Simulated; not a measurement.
# C2H4FN: reading failed and doubtful runs

3 inputs were typed for C2H4FN. Each is run as it stands; the log then has to tell whether the result can be used.

The runs use an electronic-structure code, Gaussian basis; the settings change from run to run.

## 1. The relaxed structure

The geometry comes from an earlier relaxation with PBE0-D4 in a triple-zeta def2 set; it is a stationary point, not always the lowest conformer.

SMILES `C/N=C\F`, 8 atoms, charge 0, spin multiplicity 1.

Atoms are counted from 1 here; the program's logs count them from 0.

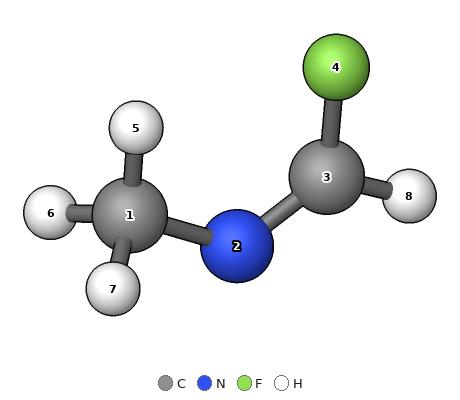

The structure; carbon grey, nitrogen blue, fluorine green, hydrogen white; atoms are numbered from 1 in the order of the file.

## 2. Attempt 1

in.yaml reads:

```yaml
crystal:
  periodic: [false, false, false]
  atoms:
    - {symbol: C, position_ang: [-0.018818, 1.005274, -0.292833]}
    - {symbol: N, position_ang: [0.545050, -0.034141, 0.560310]}
    - {symbol: C, position_ang: [0.221758, -1.129689, 0.441324]}
    - {symbol: F, position_ang: [-0.727558, -1.710690, -0.384122]}
    - {symbol: H, position_ang: [-0.817352, 0.591662, -0.956756]}
    - {symbol: H, position_ang: [-0.551367, 1.693644, 0.381323]}
    - {symbol: H, position_ang: [0.743310, 1.512485, -0.768827]}
    - {symbol: H, position_ang: [0.641113, -2.038689, 1.092642]}
basis:
  gaussian: {orbitals: def2-SVP}
magnetization: {spin_polarized: true, initial_magnetization: 2}
hamiltonian: {xc: {name: HF}}
correlation: {method: mp2, frozen_orbitals: {C: 9}}
accuracy: high
scf: {lower_state_search: light}
```

On the command line:

```console
$ dft run in.yaml --threads 2 --pin off --events-out ev --progress --plain --max-ram 4352MiB
```

The program printed:

```text
Functional definition: HF
  name "HF"
  cite "Fock, Z. Phys. 61, 126 (1930) doi:10.1007/BF01340294"
  parent pbe
  exchange = exact_x
  correlation = 0
Error: "frozen_orbitals" has no count for N
```

It took 0.05 s on 2 threads of Arm Neoverse V1, shared host.

**Diagnosis.** Refused before any calculation. Frozen orbitals are typed for one element alone, and the program wants a count for each. It also asks for charge 0 and multiplicity 3, another species or state than the molecule above. Its coordinates are also moved off the relaxed structure. Fix: leave frozen_orbitals out, or give every element a count that its core really has, and set charge and spin to those of the species named.

## 3. Attempt 2

in.yaml reads:

```yaml
crystal:
  periodic: [false, false, false]
  atoms:
    - {symbol: C, position_ang: [-0.062005, 1.012406, -0.258553]}
    - {symbol: N, position_ang: [0.576503, -0.017963, 0.522688]}
    - {symbol: C, position_ang: [0.217260, -1.218400, 0.459370]}
    - {symbol: F, position_ang: [-0.699678, -1.673758, -0.385785]}
    - {symbol: H, position_ang: [-0.907284, 0.618366, -0.987525]}
    - {symbol: H, position_ang: [-0.451436, 1.744876, 0.352498]}
    - {symbol: H, position_ang: [0.681444, 1.559510, -0.786064]}
    - {symbol: H, position_ang: [0.608094, -1.991491, 1.034002]}
basis:
  gaussian: {orbitals: aug-cc-pVDZ}
magnetization: {spin_polarized: true, initial_magnetization: 0}
hamiltonian: {xc: {name: wB97M-V}, dispersion: d4}
output: {forces: true}
```

Same command.

The program printed:

```text
Error: invalid value for `hamiltonian.dispersion`: no damping is tabulated for this functional; type it, or the functional that lends it
```

Run time: 0.05 s. Hardware: 2 threads of Arm Neoverse V1, shared host.

Diagnosis: Refused before any calculation. The dispersion term doesn't go with the functional. Its coordinates are also moved off the relaxed structure. Cure: leave the dispersion key out, since this functional holds its own nonlocal correlation.

## 4. Attempt 3

in.yaml reads:

```yaml
crystal:
  periodic: [false, false, false]
  atoms:
    - {symbol: D, position_ang: [-0.060742, 0.998246, -0.273558]}
    - {symbol: N, position_ang: [0.554016, -0.016982, 0.546624]}
    - {symbol: C, position_ang: [0.233525, -1.209306, 0.448503]}
    - {symbol: F, position_ang: [-0.692210, -1.700137, -0.401314]}
    - {symbol: H, position_ang: [-0.798538, 0.620878, -0.985888]}
    - {symbol: H, position_ang: [-0.537983, 1.730019, 0.382346]}
    - {symbol: H, position_ang: [0.725834, 1.526511, -0.816913]}
    - {symbol: H, position_ang: [0.668300, -2.006429, 1.044301]}
basis:
  gaussian: {orbitals: cc-pVTZ}
hamiltonian: {xc: {name: wB97X-V}}
scf: {lower_state_search: light}
output: {forces: true}
```

Launched as before.

The program printed:

```text
Error: YAML parse error: error: line 4 column 16: `D` is not an element symbol (H … Og, case-exact)
 --> <input>:4:16
  |
2 |   periodic: [false, false, false]
3 |   atoms:
4 |     - {symbol: D, position_ang: [-0.060742, 0.998246, -0.273558]}
  |                ^ `D` is not an element symbol (H … Og, case-exact)
5 |     - {symbol: N, position_ang: [0.554016, -0.016982, 0.546624]}
6 |     - {symbol: C, position_ang: [0.233525, -1.209306, 0.448503]}
  |
```

Wall time 0.05 s (2 threads of Arm Neoverse V1, shared host).

Diagnosis: The program refused the input. An element symbol is wrong. To mend it, correct the symbol.

## 5. How the tries ended

| attempt | level | ended | cause | time |
| --- | --- | --- | --- | --- |
| 1 | MP2/def2-SVP | refused | frozen orbitals are typed for one element alone, and the program wants a count for each | 0.05 s |
| 2 | wB97M-V/aug-cc-pVDZ | refused | the dispersion term doesn't go with the functional | 0.05 s |
| 3 | wB97X-V/cc-pVTZ | refused | an element symbol is wrong | 0.05 s |

In words: 3 refused. A refusal costs next to no computing time.
